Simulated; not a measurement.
# Cu₂O: infrared lines

Cuprite (Cu₂O, space group Pn3̄m, No. 224), with a = 4.222 Å. Zone-centre modes computed with PBEsol by linear response, at the computed lattice constants. Each line is drawn with a width of 10 cm⁻¹, chosen for the plot; the lines are those of transverse modes, and the longitudinal ones of polar modes lie higher.

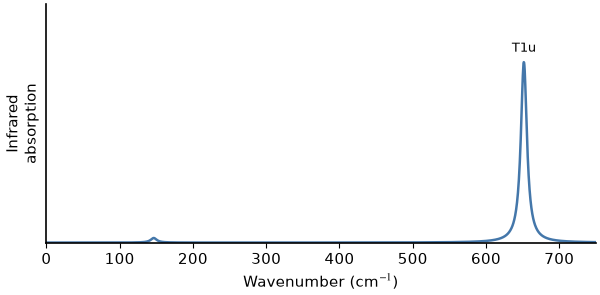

Of the 18 modes at the zone centre three are acoustic. The other 15 lie at six frequencies. The strongest infrared line is the T1u one at 651.7 cm⁻¹. The vibrations raise the dielectric constant from 9.75 (electrons alone) to 10.67.

Run time: 99 s on 4 threads of Arm Neoverse V2, shared host (DFPT phonons, PBEsol, Cu2O, 6 atoms, k-mesh 8×8×8, cutoff 420 eV).
